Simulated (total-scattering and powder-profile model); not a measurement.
# CuAs₂O₄: G(r) from the crystal structure

Trippkeite (CuAs₂O₄) in the tetragonal space group P4₂/mbc, a = 8.592 Å and c = 5.573 Å. The reduced pair distribution function G(r) below was computed from this structure for X-rays, with data up to Q = 20 Å⁻¹.

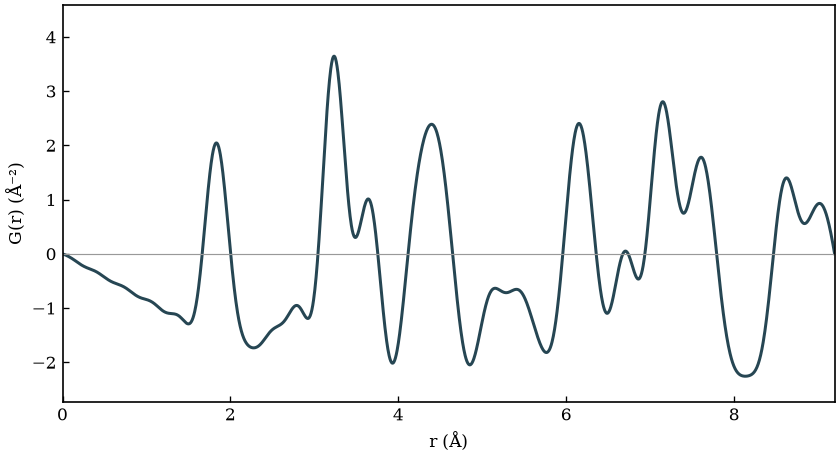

The first peak, at 1.83 Å, comes from As–O pairs: in the structure As has three O neighbours at 1.76 to 1.81 Å. Cu–O pairs at 1.95 Å lie under the same peak or beside it. Next come Cu–O pairs at 2.47 Å. With X-rays a pair counts by the product of its electrons: As–As weighs 17 times as much as O–O. Below the first distance there are no pairs, so G(r) falls along −4πρ₀r, here with ρ₀ = 0.068 atoms/Å³; the ripples on that line and between the peaks come from the cut at Q = 20 Å⁻¹.
